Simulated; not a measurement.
# CuTe (Pmmn): one cell, many starting occupations

DFT+U has many self-consistent solutions. How far apart do the states of CuTe (Pmmn) lie when only the starting occupations change? Cell and atoms stay fixed.

Program: an electronic-structure code. Level of theory: DFT PBE+U (U_eff = 4 eV on Cu d, around-mean-field double counting), plane waves, PAW. These are calculated values, not measurements.

### 1 The system as given

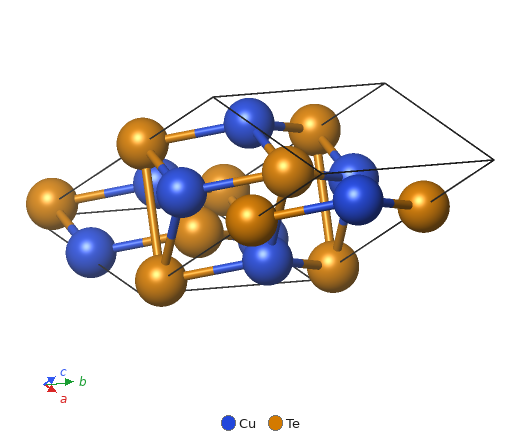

The starting structure, seen slightly off an axis (copper blue, tellurium orange). Atoms on the faces are drawn again on the opposite ones.

Structure file:

```
Cu Te
1.0
     3.10000    0.00000    6.86000
     0.00000    4.02000    0.00000
     0.00000    0.00000   13.72000
Cu Te
4 4
Cartesian
  0.0000 2.0100 3.0801
  1.5500 0.0000 3.7799
  0.0000 2.0100 9.9401
  1.5500 0.0000 10.6399
  0.0000 0.0000 1.5298
  1.5500 2.0100 5.3302
  0.0000 0.0000 8.3898
  1.5500 2.0100 12.1902
```

Magnetic order typed: antiferromagnetic, doubled cell 1/2 0 1/2.

The runs: from atoms, symmetry kept, no search; natural orbitals of the symmetric run, filled by rank; random orbitals: single harmonics, first filling; random orbitals: fully mixed, first filling; random orbitals: drawn by pairs, first filling; from atoms, default search.

### 2 From atoms, symmetry kept, no search

Input file input.yaml:

```yaml
crystal:
  lattice:
    - [3.09999976, 0.0, 6.85999947]
    - [0.0, 4.01999969, 0.0]
    - [0.0, 0.0, 13.71999894]
  atoms:
    - { symbol: Cu, position: [0.0, 0.5, 0.2245], spin: 1.0 }
    - { symbol: Cu, position: [0.5, 0.0, 0.0255], spin: 1.0 }
    - { symbol: Te, position: [0.0, 0.0, 0.1115] }
    - { symbol: Te, position: [0.5, 0.5, 0.1385] }
    - { symbol: Cu, position: [0.0, 0.5, 0.7245], spin: -1.0 }
    - { symbol: Cu, position: [0.5, 0.0, 0.5255], spin: -1.0 }
    - { symbol: Te, position: [0.0, 0.0, 0.6115] }
    - { symbol: Te, position: [0.5, 0.5, 0.6385] }
basis:
  ecutwfc: 420
  ecutrho_ratio: 4
kpoints:
  mp_grid: { grid: [6, 5, 6] }
hamiltonian:
  xc: pbe
  hubbard:
    sites:
      - { site: 0, l: d, u_eff: 4.0 }
      - { site: 1, l: d, u_eff: 4.0 }
      - { site: 4, l: d, u_eff: 4.0 }
      - { site: 5, l: d, u_eff: 4.0 }
    double_counting: amf
scf:
  occupations: { method: gaussian, width: 0.05 }
  lower_state_search: "off"
  max_iter: 150
output:
  forces: true
  stress: true
  eigenvalues: true
  populations: true
  hubbard:
    sites:
      - { site: 0, l: d }
      - { site: 1, l: d }
      - { site: 4, l: d }
      - { site: 5, l: d }
magnetization:
  spin_polarized: true
```

Command:

```sh
dft run input.yaml --threads 4 --pin off --max-ram 6144MiB --backend cpu --events-out ev --progress --plain --runs-dir out
```

What it wrote, shortened:

```text
Warning: RAYON_NUM_THREADS=4 ignored (pool sized by the plan → 4); use --threads N
Cu: projections on atomic orbitals take those of the free atom [Ne] 3s2 3p6 3d10 4s1, of charge +0.00 (hamiltonian.pseudopotentials.projection_atoms); the dataset's partial waves leave at most 2.0e-6 of an orbital's norm unspanned inside its sphere
Te: projections on atomic orbitals take those of the free atom [Kr] 4d10 5s2 5p4, of charge +0.00 (hamiltonian.pseudopotentials.projection_atoms); the dataset's partial waves leave at most 7.8e-6 of an orbital's norm unspanned inside its sphere
[...]
Pseudopotentials: kind: paw
Pseudopotential: Cu, paw, valence charge 19, recommended cutoff 420 eV (normal), Cu.paw
Pseudopotential: Te, paw, valence charge 16, recommended cutoff 420 eV (normal), Te.paw
Functional definition: PBE
[...]
Crystal: 8 atoms, lattice volume = 170.979 Å³
[...]
WARN: the starting moments were not kept: the SCF closed with an absolute magnetisation of 5.8e-6 μB, where they sum to 4 μB in size (4 sites). That is at most 0.1 of that sum. Measured as dr2_m measures the in/out step, that magnetisation stands 5.1e-12 eV from none, at or under the [...]
  Cu1 d_3D dn     Tr n = 4.8915  λ = 0.956 0.979 0.981 0.984 0.991  [yz 1.00 B2(1.00) | xy 1.00 A2(1.00) | xz 1.00 B1(1.00) | z2 1.00 A1(1.00) | x2-y2 1.00 A1(1.00)]
  Cu4 d_3D: site group C2v (mm2)
  Cu4 d_3D up     Tr n = 4.8915  λ = 0.956 0.979 0.981 0.984 0.991  [yz 1.00 B2(1.00) | xy 1.00 A2(1.00) | xz 1.00 B1(1.00) | z2 1.00 A1(1.00) | x2-y2 1.00 A1(1.00)]
  Cu4 d_3D dn     Tr n = 4.8915  λ = 0.956 0.979 0.981 0.984 0.991  [yz 1.00 B2(1.00) | xy 1.00 A2(1.00) | xz 1.00 B1(1.00) | z2 1.00 A1(1.00) | x2-y2 1.00 A1(1.00)]
  Cu5 d_3D: site group C2v (mm2)
  Cu5 d_3D up     Tr n = 4.8915  λ = 0.956 0.979 0.981 0.984 0.991  [yz 1.00 B2(1.00) | xy 1.00 A2(1.00) | xz 1.00 B1(1.00) | z2 1.00 A1(1.00) | x2-y2 1.00 A1(1.00)]
  Cu5 d_3D dn     Tr n = 4.8915  λ = 0.956 0.979 0.981 0.984 0.991  [yz 1.00 B2(1.00) | xy 1.00 A2(1.00) | xz 1.00 B1(1.00) | z2 1.00 A1(1.00) | x2-y2 1.00 A1(1.00)]
  Tr n, λ and their labels are of the run-group-symmetrised matrices; stabiliser: 32 of 32 elements of G0×{1,Θ} (closed), max defect 2.2e-7 at τ = 4.5e-5
```

Run time: 29 s. Hardware: 4 threads of Arm Neoverse V2, shared host; peak memory 1.7 GiB.

Result: no gap, pressure 5.6 GPa, no moment over 0.05 μB in any sphere, largest force component 0.53 eV/Å, 4 symmetry operations imposed.

How the shells are filled (orbitals counted by the eigenvalues of the occupation matrices):

```csv
shell,channel,electrons,over 0.8,0.2 to 0.8,under 0.2
Cu 3d (atom 1),up,4.89,5,0,0
Cu 3d (atom 1),down,4.89,5,0,0
```

[end of part 1 of 4]
